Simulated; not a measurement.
# Counting the atoms in a cell of CaSn

CaSn (space group Cmcm, No. 63); a = 4.820 Å, b = 11.594 Å and c = 4.396 Å. Cell and atoms were relaxed with PBE.

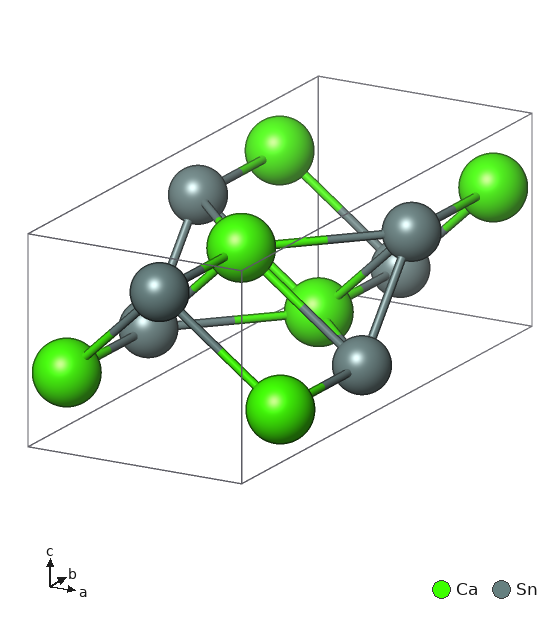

The picture shows more atoms than one cell owns: a corner is shared by eight cells, an edge by four and a face by two. That gives:

```
element      place  drawn  share of each  atoms
     Ca  on a face      4            1/2      2
     Ca     inside      2              1      2
     Sn  on a face      4            1/2      2
     Sn     inside      2              1      2
```

So the cell holds 4 Ca and 4 Sn, which is four formula units of CaSn.

Its volume is 245.68 Å³ and the atoms in it weigh 635.15 u, so the density is 635.15 × 1.6605 / 245.68 = 4.29 g/cm³.

Run time: 25 s on 4 threads of Arm Neoverse V2, shared host (cell relaxation, PBE, CaSn, 4 atoms, k-mesh 8×8×8, cutoff 420 eV).
